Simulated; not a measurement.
# Phonon dispersion of Al

Al in the cubic space group Im3̄m, with a = 3.211 Å. The plot shows phonons computed with PBEsol by linear response on a 4 × 4 × 4 mesh of wavevectors (a plane-wave cutoff of 544 eV and 16 × 16 × 16 k-points), at the computed lattice constants.

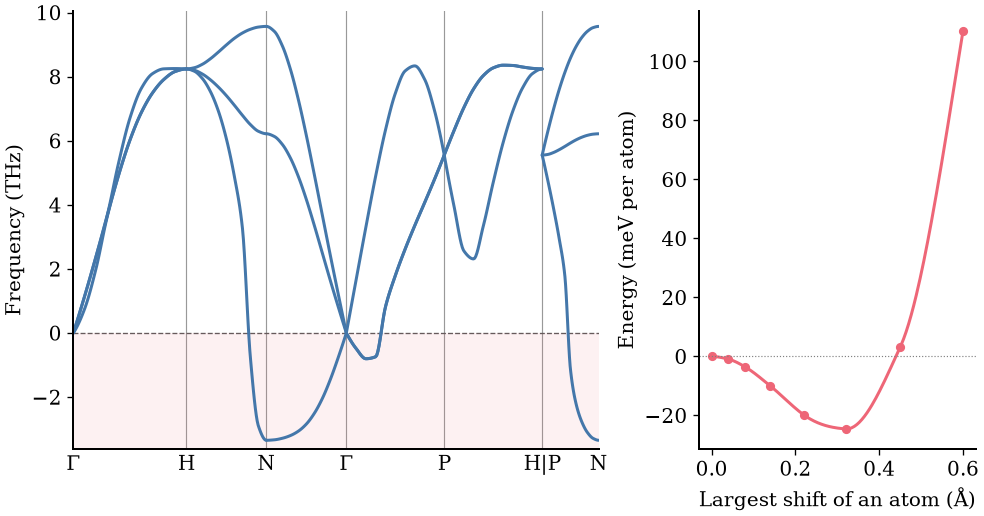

Imaginary frequencies are drawn below zero, as usual. Two branches dip below zero; the softest mode has 3.35i THz, at N. A static lattice of this kind isn't a minimum of the energy with PBEsol: displacing the atoms along the softest mode lowers it. The right-hand panel shows the energy as the atoms are moved along this pattern in the fixed cell: it falls to −24.6 meV per atom at a shift of about 0.32 Å and then rises again, one side of a double well. Interpolated over the whole Brillouin zone, roughly 11 % of the modes are imaginary. Whether the structure survives at higher temperature isn't settled by this: that takes anharmonic calculations.

Al normally takes another structure (Fm3̄m).

The underlying crystal structure is not the ambient form of Al, or its cell was measured under non-ambient conditions.

Run time: 23 s on 4 threads of Arm Neoverse V2, shared host (DFPT phonons, PBEsol, Al, 1 atom, k-mesh 16×16×16, cutoff 544.2 eV, q-mesh 4×4×4).
